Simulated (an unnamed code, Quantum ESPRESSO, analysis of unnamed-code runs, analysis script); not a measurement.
## Where Al_i puts its levels in AlP (F-43m) (Quantum ESPRESSO)

At which Fermi levels does Al_i in AlP (F-43m) change its charge? Model: a cell of 54 host atoms with 1 Al put in.

Method: Quantum ESPRESSO plane-wave DFT, PBEsol, GBRV 1.5 PBEsol potentials, in Quantum ESPRESSO 7.5.

### 1. Set-up

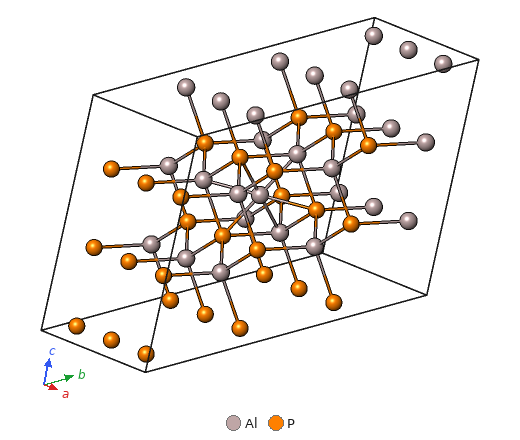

Start, viewed slightly off an axis; aluminium light grey, phosphorus orange. Bonds to atoms that aren't drawn are left out.

The cell holds 55 atoms: 28 Al and 27 P. Cell: a = 11.598 Å, b = 11.598 Å, c = 11.598 Å, α = 60.0°, β = 60.0°, γ = 60.0°. It derives from AlP (space group F-43m). Nearest the centre at fractional (0.708, 0.208, 0.208): Al55 at 0.00 Å, P38 at 2.27 Å, Al39 at 2.27 Å, Al43 at 2.27 Å, P44 at 2.27 Å, P40 at 2.27 Å, Al45 at 2.27 Å, P26 at 3.55 Å.

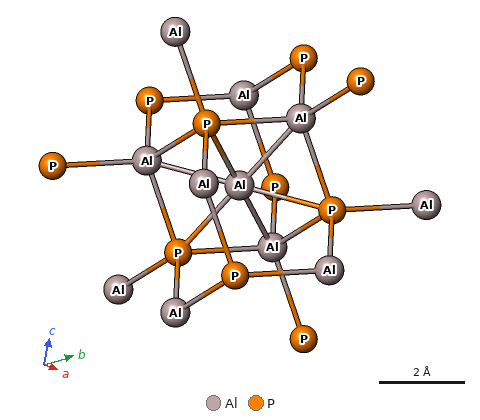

The atoms within 5 Å of the centre.

Coordinates:

```
CELL_PARAMETERS angstrom
0.00000 8.20136 8.20136
8.20136 0.00000 8.20136
8.20136 8.20136 0.00000
ATOMIC_POSITIONS crystal
Al 0.00000 0.00000 0.00000
P 0.08333 0.08333 0.08333
Al 0.00000 0.00000 0.33333
P 0.08333 0.08333 0.41667
Al 0.00000 0.00000 0.66667
P 0.08333 0.08333 0.75000
Al 0.00000 0.33333 0.00000
P 0.08333 0.41667 0.08333
Al 0.00000 0.33333 0.33333
P 0.08333 0.41667 0.41667
Al 0.00000 0.33333 0.66667
P 0.08333 0.41667 0.75000
Al 0.00000 0.66667 0.00000
P 0.08333 0.75000 0.08333
Al 0.00000 0.66667 0.33333
P 0.08333 0.75000 0.41667
Al 0.00000 0.66667 0.66667
P 0.08333 0.75000 0.75000
Al 0.33333 0.00000 0.00000
P 0.41667 0.08333 0.08333
Al 0.33333 0.00000 0.33333
P 0.41667 0.08333 0.41667
Al 0.33333 0.00000 0.66667
P 0.41667 0.08333 0.75000
Al 0.33333 0.33333 0.00000
P 0.41667 0.41667 0.08333
Al 0.33333 0.33333 0.33333
P 0.41667 0.41667 0.41667
Al 0.33333 0.33333 0.66667
P 0.41667 0.41667 0.75000
Al 0.33333 0.66667 0.00000
P 0.41667 0.75000 0.08333
Al 0.33333 0.66667 0.33333
P 0.41667 0.75000 0.41667
Al 0.33333 0.66667 0.66667
P 0.41667 0.75000 0.75000
Al 0.66667 0.00000 0.00000
P 0.75000 0.08333 0.08333
Al 0.66667 0.00000 0.33333
P 0.75000 0.08333 0.41667
Al 0.66667 0.00000 0.66667
P 0.75000 0.08333 0.75000
Al 0.66667 0.33333 0.00000
P 0.75000 0.41667 0.08333
Al 0.66667 0.33333 0.33333
P 0.75000 0.41667 0.41667
Al 0.66667 0.33333 0.66667
P 0.75000 0.41667 0.75000
Al 0.66667 0.66667 0.00000
P 0.75000 0.75000 0.08333
Al 0.66667 0.66667 0.33333
P 0.75000 0.75000 0.41667
Al 0.66667 0.66667 0.66667
P 0.75000 0.75000 0.75000
Al 0.70833 0.20833 0.20833
```

Known beforehand: the electronic dielectric constant, 8.58, and the static one, 10.80, from a response run on this crystal (DFPT, PBEsol, ph.x of Quantum ESPRESSO) at that run's own cell.

The cell's shortest repeat is 11.6 Å.

### 2. Quantum ESPRESSO: the charge states

Each charge needs its own total energy at its own relaxed structure. Quantum ESPRESSO starts from the structures that the unnamed code relaxed in the same cell. A uniform background keeps charged cells neutral.

Method: Quantum ESPRESSO plane-wave DFT, PBEsol, GBRV 1.5 PBEsol potentials. One state in full; the table below says how the others differ.

Contents of pw.in:

```
&CONTROL
  calculation = 'relax'
  prefix = 'pwscf'
  outdir = './tmp'
  pseudo_dir = './pseudo'
  tprnfor = .true.
  disk_io = 'low'
  nstep = 70
  forc_conv_thr = 0.00078
  etot_conv_thr = 0.0001
/
&SYSTEM
  ibrav = 0
  nat = 55
  ntyp = 2
  ecutwfc = 40
  ecutrho = 324
  nbnd = 113
  occupations = 'fixed'
  tot_charge = 1
  nosym = .true.
/
&ELECTRONS
  conv_thr = 6d-08
  electron_maxstep = 100
  mixing_beta = 0.5
/
&IONS
  ion_dynamics = 'bfgs'
/
ATOMIC_SPECIES
Al    26.9815 al_pbesol_v1.uspp.F.UPF
P     30.9738 p_pbesol_v1.5.uspp.F.UPF
CELL_PARAMETERS angstrom
   0.0000000000    8.2013632410    8.2013632410
   8.2013632410    0.0000000000    8.2013632410
   8.2013632410    8.2013632410    0.0000000000
ATOMIC_POSITIONS crystal
Al     0.0035249505   -0.0010968886   -0.0010082505
P      0.0854182636    0.0828628086    0.0829344977
Al     0.0025215937   -0.0007720633    0.3323833531
[... 3 atom lines left out ...]
Al     0.0025198759    0.3323154522   -0.0006918617
[... 14 atom lines left out ...]
P      0.4213995081    0.0851637489    0.4140006696
[... 3 atom lines left out ...]
P      0.4213790143    0.4139486151    0.0852561552
[... 1 atom line left out ...]
P      0.4184992905    0.4139385825    0.4139848574
[... 9 atom lines left out ...]
P      0.7501639410    0.0851685618    0.0852542897
Al     0.6756406139   -0.0231450857    0.3394997467
P      0.7501528622    0.0823124289    0.4139697049
[... 2 atom lines left out ...]
Al     0.6756218688    0.3394180604   -0.0230653270
P      0.7501424540    0.4138982931    0.0823873106
Al     0.6740623106    0.3378372061    0.3379159137
[... 9 atom lines left out ...]
Al     0.5838271064    0.2476756416    0.2477569416
K_POINTS crystal
1
0.25 0.25 0.25 1.0
```

Contents of pp_potential.in:

```
&INPUTPP
  prefix = 'pwscf'
  outdir = './tmp'
  filplot = 'potential.dat'
  plot_num = 11
/
&PLOT
  nfile = 1
  filepp(1) = 'potential.dat'
  iflag = 3
  output_format = 6
  fileout = 'potential.cube'
/
```

The run is started by

```
$ OMP_NUM_THREADS=1 mpirun -n 4 pw.x -in pw.in > pw.out
$ OMP_NUM_THREADS=1 mpirun -n 4 pp.x -in pp_potential.in > pp_potential.out
```

The log of the run:

```text
[shortened: banners, details of potentials and solvers, and blank lines are left out]
     bravais-lattice index     =            0
     lattice parameter (alat)  =      21.9179  a.u.
     unit-cell volume          =    7445.3435 (a.u.)^3
     number of atoms/cell      =           55
     number of atomic types    =            2
     number of electrons       =       218.00
     number of Kohn-Sham states=          113
     kinetic-energy cutoff     =      40.0000  Ry
     charge density cutoff     =     324.0000  Ry
     scf convergence threshold =      6.0E-08
     mixing beta               =       0.5000
     number of iterations used =            8  plain     mixing
     energy convergence thresh.=      1.0E-04
     force convergence thresh. =      7.8E-04
     Exchange-correlation= SLA  PW   PSX  PSC
                           (   1   4  10   8   0   0   0)
     nstep                     =           70
     crystal axes: (cart. coord. in units of alat)
               a(1) = (   0.000000   0.707107   0.707107 )
               a(2) = (   0.707107   0.000000   0.707107 )
               a(3) = (   0.707107   0.707107   0.000000 )
     PseudoPot. # 1 for Al read from file:
     al_pbesol_v1.uspp.F.UPF
     Pseudo is Ultrasoft + core correction, Zval =  3.0
[...]
PseudoPot. # 2 for P  read from file:
     p_pbesol_v1.5.uspp.F.UPF
     Pseudo is Ultrasoft + core correction, Zval =  5.0
[...]
atomic species   valence    mass     pseudopotential
     Al                3.00    26.98150     Al( 1.00)
     P                 5.00    30.97380     P ( 1.00)
     No symmetry found
     site n.     atom                  positions (alat units)
         1        Al     tau(   1) = (  -0.0014886   0.0017796   0.0017169  )
[...]
number of k points=     1
                       cart. coord. in units 2pi/alat
        k(    1) = (   0.1767767   0.1767767   0.1767767), wk =   2.0000000
     Dense  grid:   733645 G-vectors     FFT dimensions: ( 125, 125, 125)
     Smooth grid:   254491 G-vectors     FFT dimensions: (  90,  90,  90)
     starting charge     218.9299, renormalised to     218.0000
     Self-consistent Calculation
     iteration #  1     ecut=    40.00 Ry     beta= 0.50
     total energy              =    -606.29459445 Ry
     estimated scf accuracy    <       2.62945671 Ry
     iteration #  2     ecut=    40.00 Ry     beta= 0.50
[...]
total energy              =    -606.70588102 Ry
     estimated scf accuracy    <       0.00000046 Ry
     iteration # 11     ecut=    40.00 Ry     beta= 0.50
[...]
k = 0.1768 0.1768 0.1768 ( 31782 PWs)   bands (ev):
    -6.5052  -5.8993  -5.6090  -5.4674  -5.4671  -5.3046  -5.2249  -5.2246
[...]
highest occupied, lowest unoccupied level (ev):     5.9369    7.0304
!    total energy              =    -606.70588107 Ry
     estimated scf accuracy    <       0.00000004 Ry
[...]
convergence has been achieved in  11 iterations
     Forces acting on atoms (cartesian axes, Ry/au):
     atom    1 type  1   force =    -0.00007224   -0.00002928   -0.00001785
[...]
Total force =     0.001535     Total SCF correction =     0.000394
[...]
bfgs converged in   1 scf cycles and   0 bfgs steps
[...]
End of BFGS Geometry Optimization
     Final energy             =    -606.7058810736 Ry
[...]
ATOMIC_POSITIONS (crystal)
Al               0.0035249505       -0.0010968886       -0.0010082505
[...]
JOB DONE.
```

Run time: 38 s. Hardware: 4 MPI ranks of AMD EPYC 9R45, shared host; peak memory 3.3 GiB; 2.5 min of CPU time.

The runs, on 4 MPI ranks of AMD EPYC 9R45, shared host:

| charge | moment held (μB) | k-points | occupations | outcome | force calls | largest force component (eV/Å) | time |
| --- | --- | --- | --- | --- | --- | --- | --- |
| +1 | no spin | one point at (¼, ¼, ¼) | fixed | converged | 1 | 0.011 | 38 s |
| +1 | no spin | 2×2×2 shifted by half a step | fixed | converged | 1 | 0.21 | 1.8 min |
| +3 | no spin | one point at (¼, ¼, ¼) | fixed | converged | 3 | 0.015 | 86 s |
| +3 | no spin | 2×2×2 shifted by half a step | fixed | converged | 1 | 0.17 | 2.1 min |
| +2 | 1 | one point at (¼, ¼, ¼) | fixed | converged | 2 | 0.019 | 1.7 min |
| +2 | 1 | 2×2×2 shifted by half a step | fixed | converged | 1 | 0.20 | 4 min |
| 0 | 1 | one point at (¼, ¼, ¼) | fixed | converged | 1 | 0.013 | 1.7 min |
| 0 | 1 | 2×2×2 shifted by half a step | fixed | converged | 1 | 0.19 | 4.9 min |

### 3. Corrections and levels

A charged cell interacts with its periodic copies and the background. The energy of a point charge, screened by the host's static dielectric constant, removes the leading part. The potential at far atoms (Gaussian weight of 0.7 Å), less the host's and less the model's, gives a shift, which enters times the charge.

The host is the defect-free supercell at the same k-points; band edges come from the unit cell, dense mesh. Chemical potentials: Al (fcc) and P (black phosphorus), in the same program.

Quantum ESPRESSO, by state, in eV:

| charge | moment (μB) | energy over the host, electrons at the valence top | point-charge term | shift at far sites | its spread | correction |
| --- | --- | --- | --- | --- | --- | --- |
| +1 | 0 | -89.213 | 0.186 | 0.126 | 0.064 | 0.312 |
| +3 | 0 | -91.405 | 1.677 | 0.072 | 0.092 | 1.894 |
| +2 | 1 | -90.386 | 0.745 | 0.098 | 0.077 | 0.942 |
| 0 | 1 | -87.174 | 0.000 | 0.182 | 0.065 | 0.000 |

Potentials at atomic sites for charge +1, some of the atoms:

| atom | distance from the model charge, at the starting site (Å) | potential less the host's (eV) | point-charge model (eV) |
| --- | --- | --- | --- |
| P38 | 2.229 | -0.113 | -0.238 |
| Al45 | 2.395 | -0.181 | -0.198 |
| P26 | 3.495 | -0.112 | -0.039 |
| Al7 | 3.569 | 0.203 | -0.032 |
| Al1 | 3.576 | 0.198 | -0.032 |
| Al41 | 4.483 | 0.203 | 0.024 |
| P48 | 4.612 | -0.023 | 0.029 |
| Al25 | 5.237 | 0.195 | 0.050 |
| Al33 | 5.238 | 0.204 | 0.050 |
| Al9 | 5.242 | 0.139 | 0.047 |
| Al31 | 5.246 | 0.198 | 0.050 |
| P14 | 5.264 | 0.187 | 0.051 |
| P12 | 5.270 | 0.182 | 0.051 |
| Al47 | 5.908 | 0.140 | 0.051 |
| P50 | 5.915 | 0.193 | 0.052 |
| P10 | 6.033 | -0.022 | 0.061 |
| P36 | 6.512 | 0.187 | 0.070 |
| Al17 | 6.533 | 0.240 | 0.070 |

Levels between the charges obtained, the lowest state of each, in eV from the valence top:

| level | corrected | uncorrected |
| --- | --- | --- |
| (+3/+2) | 0.067 | 1.020 |
| (+2/+1) | 0.543 | 1.172 |
| (+1/0) | 1.727 | 2.039 |

Limit set by the element alone; other compounds of these elements are not counted. Chemical potentials from the elements' reference states: Al 0.00 eV, P -1.14 eV. Formation energies (Al-rich), with the Fermi level at the valence top and at the conduction bottom (gap 1.45 eV):

| charge | at valence top (eV) | at conduction bottom (eV) | correction included (eV) |
| --- | --- | --- | --- |
| +3 | 1.17 | 5.52 | 1.89 |
| +2 | 1.24 | 4.14 | 0.94 |
| +1 | 1.78 | 3.23 | 0.31 |
| 0 | 3.51 | 3.51 | 0.00 |

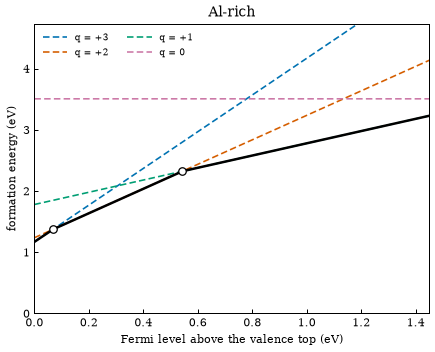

Formation energy against Fermi level; the thick line follows the lowest charge state and circles mark the transition levels.

Limit set by the element alone; other compounds of these elements are not counted. Chemical potentials from the elements' reference states: P 0.00 eV, Al -1.14 eV. Formation energy by charge state (P-rich; gap 1.45 eV):

| charge | at valence top (eV) | at conduction bottom (eV) | correction included (eV) |
| --- | --- | --- | --- |
| +3 | 2.31 | 6.66 | 1.89 |
| +2 | 2.38 | 5.28 | 0.94 |
| +1 | 2.92 | 4.37 | 0.31 |
| 0 | 4.65 | 4.65 | 0.00 |

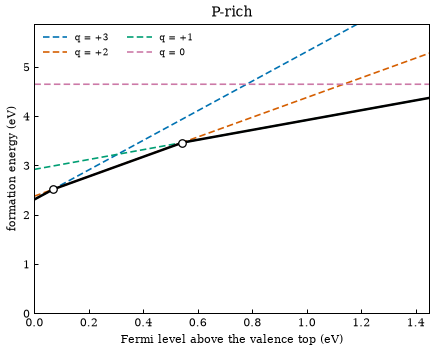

Formation energy against Fermi level; the thick line follows the lowest charge state and circles mark the transition levels.

### 4. What came out

```yaml
gap_of_the_host: 1.45 eV
level_plus_2_plus_1: 0.54 eV above the valence top
formation_energy_at_charge_plus_3_fermi_level_at_the_valence_top_the_exchanged_atoms_from_their_elements: 1.17 eV
formation_energy_at_charge_plus_2_fermi_level_at_the_valence_top_the_exchanged_atoms_from_their_elements: 1.24 eV
formation_energy_at_charge_plus_1_fermi_level_at_the_valence_top_the_exchanged_atoms_from_their_elements: 1.78 eV
```

**Reading.** With Quantum ESPRESSO, Al_i has (+2/+1) at 0.54 eV above the valence top and, in doubt (see the remarks), (+3/+2) at 0.07 eV, in a gap of 1.45 eV (charges 0 to +3 were run). The largest correction, 1.894 eV at charge +3, is 1.677 eV from the point charge and 0.217 eV from the shift. Of the steps between neighbouring charges, (+1/0) (1.73 eV) lies outside the gap. Where such a step puts a carrier into a host band, it costs more at these k-points than at the band edge (no band-filling term is applied), and its value means little; where the carrier stays bound, the too small gap or a large relaxation puts the step outside. (+3/+2) lies within 0.15 eV of a band edge, inside the error of the method. At charge 0 the highest filled level, taken at these k-points, reaches the height of the host's conduction bottom or passes it, so a bound state there is at best a resonance with the band. The largest move off an ideal site is 1.2 Å at charge +3 and 1.2 Å at 0; each charge was relaxed from one start, so a lower structure may have been missed. The added atom ends up to 1.2 Å from its starting site, where the model charge stands; other sites weren't tried, so a charge may sit in a place that isn't its lowest. The potential shift scatters over the far sites; times the charge that is up to 0.28 eV, a measure of how far the corrections hold. At the relaxations' single k-point the defect-free supercell missed the unit cell's energy by 0.09 eV an atom, so the energies were taken again on a 2×2×2 mesh, where forces reach 0.21 eV/Å: the structures are not quite minima there. Keep in mind: PBEsol makes the gap too small and tends to spread out bound carriers; force components of up to 0.21 eV/Å remain in a run at the final settings.

[Logs are printed without paths, hosts, clocks, repeated set-up lines and the standing remarks that a program may print on its own settings, such as how far it seeks lower states.]

[Hosts, paths, dates, database ids (printed as entryN), source tags and the programs' standing remarks are cut or masked in the printed files.]

[Where a table of states has a column of steps, it counts the stored structures, which are thinned; the runs took as many ionic steps or more.]

[For some hosts the program warned that the k-mesh of the response run may be too coarse for force constants and the static dielectric constant; such warnings are not shown here.]
